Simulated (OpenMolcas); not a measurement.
# Yb³⁺ among point charges: CASSCF levels and susceptibility

How does a field of 7 point charges split the states of Yb³⁺, and what χT follows?

Method: state-averaged CASSCF, spin-orbit coupling by RASSI with atomic mean-field integrals. Code: OpenMolcas 26.06.

## (1) Starting point

```
Species                           : Yb³⁺ (ytterbium, Z = 70, 67 electrons)
Basis                             : ANO-RCC-VDZP [7s6p4d2f1g], 68 functions
Scalar Hamiltonian                : DKH2, point nucleus
Inactive shells                   : 1s 2s 2p 3s 3p 3d 4s 4p 4d 5s 5p
Active space                      : 13 electrons in 7 orbitals (4f)
Some configurations of this space : 4f13
Orbitals                          : optimised for the highest spin of each parity, averaged over all roots
```

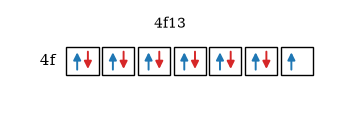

Occupation of the outer shells (arrows by Hund's rule).

The ion sits among 7 point charges of -1 e arranged as a pentagonal bipyramid (D5h), 3.01 Å from the ion, with the axial distance 3.612 Å.

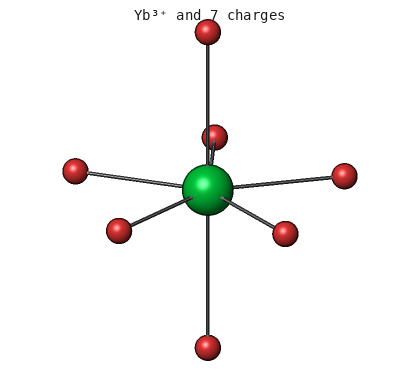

The ion and the point charges (red).

The work runs as a chain of OpenMolcas steps in one folder; each step below is one input file. Labels, J, g values, rates, χT and fits are worked out afterwards by a script from the matrices that RASSI stores.

## (2) One- and two-electron integrals

Contents of a.inp:

```
&GATEWAY
Coord
1

Yb 0.0 0.0 0.0
Basis=ANO-RCC-VDZP
Group=NoSym
NoMove
AngMom=0.0 0.0 0.0
AMFI
XField
7 Angstrom 0
3.010000 0.000000 0.000000 -1.000000
0.930141 2.862680 0.000000 -1.000000
-2.435141 1.769234 0.000000 -1.000000
-2.435141 -1.769234 0.000000 -1.000000
0.930141 -2.862680 0.000000 -1.000000
0.000000 0.000000 3.612000 -1.000000
0.000000 0.000000 -3.612000 -1.000000
&SEWARD
```

Launch:

```
$ OMP_NUM_THREADS=1 MOLCAS_MEM=2252 MOLCAS_PROJECT=a pymolcas a.inp > a.log
```

What it wrote:

```text
Basis set label: YB.ANO-RCC...7S6P4D2F1G.

      Electronic valence basis set:
      ------------------
      Associated Effective Charge  70.000000 au
      Associated Actual Charge     70.000000 au
      Nuclear Model: Point charge

      Shell  nPrim  nBasis  Cartesian Spherical Contaminant
         s      25       7        X
         p      22       6        X
         d      15       4                 X
         f      11       2                 X
         g       4       1                 X
                  Relativistic Douglas-Kroll-Hess integrals:
                    - DKH order of Hamiltonian: 2
                    - DKH order of Properties : 0
                  Atomic mean-field integrals
```

## (3) Reference wave functions, doublets, 7 roots

Contents of a.inp:

```
&RASSCF
FileOrb=start.orb
Symmetry=1
Spin=2
nActEl=13 0 0
Inactive=27
Ras2=7
CIRoot=7 7 1
SDav=7
CIMx=300
Iter=120 100
PrWF=0.3
OrbListing=Nothing
MaxOrb=0
>>> COPY $Project.JobIph JOB001
```

Launch:

```
$ OMP_NUM_THREADS=1 MOLCAS_MEM=2252 MOLCAS_PROJECT=a pymolcas a.inp > a.log
```

start.orb holds the contracted functions of the basis, ordered by shell, or the orbitals of the step before.

What it wrote:

```text
Wave function specifications:
      -----------------------------

      Number of closed shell electrons          54
      Number of electrons in active shells      13
      Max number of holes in RAS1 space          0
      Max nr of electrons in RAS3 space          0
      Number of inactive orbitals               27
      Number of active orbitals                  7
      Number of secondary orbitals              34
      Spin quantum number                      0.5
      State symmetry                             1
Orbital specifications:
      -----------------------

      Symmetry species                           1
                                                 a
      Frozen orbitals                            0
      Inactive orbitals                         27
      Active orbitals                            7
      RAS1 orbitals                              0
      RAS2 orbitals                              7
      RAS3 orbitals                              0
      Secondary orbitals                        34
      Deleted orbitals                           0
      Number of basis functions                 68
      Number of CSFs                             7
      Number of root(s) required                 7
      Iter CI   SX   CI       RASSCF       Energy    max ROT     max BLB   max BLB  Level Ln srch  Step   QN
          iter iter root      energy       change     param      element    value   shift minimum  type update
 Nr of preliminary CI iterations:   1
      Total energies have been shifted. Add               -14000.00 au
        1   1    7    0   -48.30198936    0.00E+00  -7.33E-02   34  59 1  6.27E-01*  0.18   0.00    SX    NO
        2   1    8    0   -48.39388427   -9.19E-02*  7.00E-02   31  56 1 -5.19E-01*  0.00   0.00    SX    NO
        3   1    7    0   -48.38496898    8.92E-03*  6.74E-02   34  59 1  5.52E-01*  0.11   0.00    SX    NO
        4   1    8    0   -48.41060425   -2.56E-02*  6.66E-02   31  56 1 -4.91E-01*  0.00   0.00    SX    NO
        5   1    7    0   -48.39591944    1.47E-02*  2.09E-02   31  56 1  5.34E-01*  0.11   0.49    LS   YES
        6   1    7    0   -48.52488610   -1.29E-01*  2.38E-02   28  53 1  2.02E-01*  0.00   1.62    SX   YES
        7   1    7    0   -48.53182959   -6.94E-03*  2.05E-02   31  56 1 -1.65E-01*  0.00   0.55    SX   YES
        8   1    7    0   -48.53475748   -2.93E-03*  1.84E-02   31  56 1  1.49E-01*  0.00   0.53    SX   YES
        9   1    7    0   -48.53697791   -2.22E-03*  1.69E-02   31  56 1 -1.33E-01*  0.00   0.52    SX   YES
       10   1    7    0   -48.53808328   -1.11E-03*  1.59E-02   31  56 1  1.27E-01*  0.00   0.52    SX   YES
        ...
       24   1    7    0   -48.54198435    1.40E-05*  8.63E-03   31  56 1  9.37E-02*  0.00   0.50    SX   YES
       25   1    6    0   -48.54586834   -3.88E-03*  2.56E-03   31  56 1 -3.93E-02*  0.00   0.70    QN   YES
       26   1    4    0   -48.54670959   -8.41E-04*  5.26E-06   31  56 1 -8.60E-05   0.00   1.00    QN   YES
       27   1    3    0   -48.54670959   -4.84E-09  -1.10E-06   22  46 1 -2.81E-06   0.00   1.01    QN   YES
      Convergence after 27 iterations
       28   1    3    0   -48.54670959   -3.64E-11  -1.10E-06   34  47 1 -5.18E-07   0.00   1.01    QN   YES
      Natural orbitals and occupation numbers for root  1
      sym 1:   1.000000   2.000000   2.000000   2.000000   2.000000   2.000000   2.000000
      Natural orbitals and occupation numbers for root  2
      sym 1:   2.000000   1.000000   2.000000   2.000000   2.000000   2.000000   2.000000
      Natural orbitals and occupation numbers for root  3
      sym 1:   2.000000   2.000000   2.000000   2.000000   2.000000   1.000000   2.000000
::    RASSCF root number  1 Total energy: -14048.54810331
::    RASSCF root number  2 Total energy: -14048.54810331
::    RASSCF root number  3 Total energy: -14048.54656597
::    RASSCF root number  4 Total energy: -14048.54656597
::    RASSCF root number  5 Total energy: -14048.54593633
::    RASSCF root number  6 Total energy: -14048.54593633
::    RASSCF root number  7 Total energy: -14048.54575591
```

## (4) State interaction with spin-orbit coupling

Contents of a.inp:

```
&RASSI
NrOfJobIphs=1 7
1 2 3 4 5 6 7
IphNames
JOB001
EJob
SpinOrbit
DIPRint=1.0
SOCoupling=1000.0
Subsets=2
Property=9
'ANGMOM' 1 'ANGMOM' 2 'ANGMOM' 3 'MLTPL  1' 1 'MLTPL  1' 2 'MLTPL  1' 3
'AMFI' 1 'AMFI' 2 'AMFI' 3
SOProperty=3
'ANGMOM' 1 'ANGMOM' 2 'ANGMOM' 3
```

What it wrote:

```text
SPIN-FREE ENERGIES:
  (Shifted by EMIN (a.u.) =     -14048.5481033135)

 SF State       Relative EMIN(au)   Rel lowest level(eV)    D:o, cm**(-1)      L_eff

     1             0.0000000000        0.0000000000              0.0000         3.0
     2             0.0000000000        0.0000000000              0.0000         3.0
     3             0.0015373421        0.0418332109            337.4076         3.0
     4             0.0015373421        0.0418332109            337.4076         3.0
     5             0.0021669828        0.0589666070            475.5978         3.0
     6             0.0021669839        0.0589666357            475.5980         3.0
     7             0.0023473989        0.0638759793            515.1945         3.0
     Dipole printing threshold changed to   1.00000000E+00

++ Dipole transition strengths (spin-free states):
   -----------------------------------------------
     for osc. strength at least  1.00000000E+00

  ( Max oscillator strength is only    1.5747056435625701E-011 )
--
Eigenvalues of complex Hamiltonian:
   -----------------------------------
  (Shifted by EMIN (a.u.) =     -14048.5481033135)

 SO State       Relative EMIN(au)   Rel lowest level(eV)    D:o, cm**(-1)     J-value

     1            -0.0206001752        0.0000000000              0.0000         1.4
     2            -0.0206001752        0.0000000000              0.0000         1.4
     3            -0.0192600656        0.0364662389            294.1201         2.6
     4            -0.0192600656        0.0364662389            294.1201         2.6
     5            -0.0185752079        0.0551021661            444.4289         3.2
     6            -0.0185752079        0.0551021661            444.4289         3.2
     7            -0.0182866918        0.0629530900            507.7509         3.5
     8            -0.0182866918        0.0629530900            507.7509         3.5
     9             0.0276863033        1.3139420169          10597.6571         1.2
    10             0.0276863033        1.3139420169          10597.6571         1.2
    11             0.0291376053        1.3534339563          10916.1810         2.1
    12             0.0291376053        1.3534339563          10916.1810         2.1
    13             0.0296542817        1.3674934372          11029.5784         2.5
    14             0.0296542817        1.3674934372          11029.5784         2.5
Weights of the five most important spin-orbit-free states for each spin-orbit state.

 SO State  Total energy (au)           Spin-free states, spin, and weights
 -------------------------------------------------------------------------------------------------------
    1        -0.020600       1 0.5  0.5000    2 0.5  0.5000    4 0.5  0.0000    3 0.5  0.0000    5 0.5  0.0000
    2        -0.020600       1 0.5  0.5000    2 0.5  0.5000    4 0.5  0.0000    3 0.5  0.0000    5 0.5  0.0000
    3        -0.019260       3 0.5  0.4245    4 0.5  0.4245    2 0.5  0.0755    1 0.5  0.0755    7 0.5  0.0000
    4        -0.019260       3 0.5  0.4245    4 0.5  0.4245    2 0.5  0.0755    1 0.5  0.0755    7 0.5  0.0000
    5        -0.018575       5 0.5  0.3545    6 0.5  0.3545    4 0.5  0.1455    3 0.5  0.1455    7 0.5  0.0000
    6        -0.018575       5 0.5  0.3545    6 0.5  0.3545    4 0.5  0.1455    3 0.5  0.1455    7 0.5  0.0000
    7        -0.018287       7 0.5  0.5696    6 0.5  0.2152    5 0.5  0.2152    4 0.5  0.0000    3 0.5  0.0000
    8        -0.018287       7 0.5  0.5696    6 0.5  0.2152    5 0.5  0.2152    4 0.5  0.0000    3 0.5  0.0000
    9         0.027686       1 0.5  0.4245    2 0.5  0.4245    3 0.5  0.0755    4 0.5  0.0755    7 0.5  0.0000
   10         0.027686       1 0.5  0.4245    2 0.5  0.4245    3 0.5  0.0755    4 0.5  0.0755    7 0.5  0.0000
   11         0.029138       4 0.5  0.3545    3 0.5  0.3545    5 0.5  0.1455    6 0.5  0.1455    7 0.5  0.0000
   12         0.029138       4 0.5  0.3545    3 0.5  0.3545    5 0.5  0.1455    6 0.5  0.1455    7 0.5  0.0000
```

Time for these steps: 5.3 s (1 thread of Arm Neoverse V1, shared host).

Spin-free states:

```tsv
state	degeneracy	E (cm-1)	free-ion L (%)
doublet	2	0	F (100)
doublet	2	337	F (100)
doublet	2	476	F (100)
doublet	1	515	F (100)
```

With spin-orbit coupling:

```json
{"E (cm-1)": "0.0", "Degeneracy": "2", "2S+1": "2", "J": "3.50", "abs mJ (%)": "7/2 (100)", "g": "0.00 0.00 8.00"}
{"E (cm-1)": "294.1", "Degeneracy": "2", "2S+1": "2", "J": "3.50", "abs mJ (%)": "5/2 (100)", "g": "0.00 0.00 5.70"}
{"E (cm-1)": "444.4", "Degeneracy": "2", "2S+1": "2", "J": "3.50", "abs mJ (%)": "3/2 (100)", "g": "0.00 0.00 3.42"}
{"E (cm-1)": "507.8", "Degeneracy": "2", "2S+1": "2", "J": "3.50", "abs mJ (%)": "1/2 (100)", "g": "1.14 4.57 4.57"}
{"E (cm-1)": "10598", "Degeneracy": "2", "2S+1": "2", "J": "2.50", "abs mJ (%)": "5/2 (100)", "g": "0.00 0.00 4.30"}
{"E (cm-1)": "10916", "Degeneracy": "2", "2S+1": "2", "J": "2.50", "abs mJ (%)": "3/2 (100)", "g": "0.00 0.00 2.58"}
{"E (cm-1)": "11030", "Degeneracy": "2", "2S+1": "2", "J": "2.50", "abs mJ (%)": "1/2 (100)", "g": "0.86 2.57 2.57"}
```

Principal g values are given for doublets only; a zero marks a field direction without first-order Zeeman splitting.

Powder χT (cm³ K/mol): 2.01 at 2 K, 2.02 at 5 K, 2.03 at 10 K, 2.06 at 20 K, 2.14 at 50 K, 2.26 at 100 K, 2.36 at 150 K, 2.43 at 200 K, 2.47 at 250 K, 2.50 at 300 K.

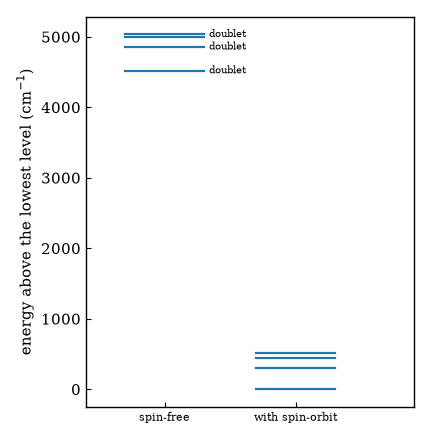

The states in the field without (left) and with (right) spin-orbit coupling.

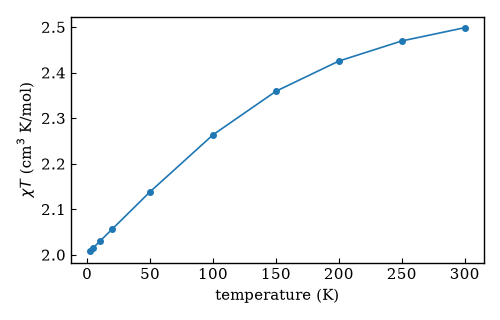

χT against temperature.

Stevens parameters of the J = 7/2 multiplet, 508 cm⁻¹ wide (cm⁻¹): B20 = -1.420e+01, B40 = -3.177e-02, B60 = -5.708e-05.

Orbitals of the lowest block (energies include the constant potential of the surroundings):

```tsv
shell	space	energy (hartree)	mean occupation	⟨r²⟩ (bohr²)
1s	inactive	-2261.7692	2.000	0.000497
2s	inactive	-388.3995	2.000	0.00812
2p	inactive	-343.3096	6.000	0.00664
3s	inactive	-89.7803	2.000	0.0534
3p	inactive	-75.8388	6.000	0.0538
3d	inactive	-58.3062	10.000	0.0451
4s	inactive	-18.8607	2.000	0.270
4p	inactive	-14.1662	6.000	0.305
4d	inactive	-7.7580	10.000	0.365
4f	RAS2		13.000	0.688
5s	inactive	-2.4647	2.000	1.68
5p	inactive	-1.2260	6.000	2.29
```

## (5) Results

| quantity | value |
| --- | --- |
| method | CASSCF |
| spin-free ground state | doublet, 2-fold in its orbital part |
| first state of the same spin within the active space | doublet at 337 cm⁻¹ |
| lowest level | 2-fold, g = 0.00, 0.00, 8.00 |
| next level | 294.1 cm⁻¹ |
| χT at 300 K | 2.50 cm³ K/mol |
| effective moment at 300 K | 4.47 μB |

In words: The spin-free ground state (doublet) comes to 100 % from free-ion F terms and keeps the highest spin of the shell. This is an electrostatic model: the charges have no orbitals.
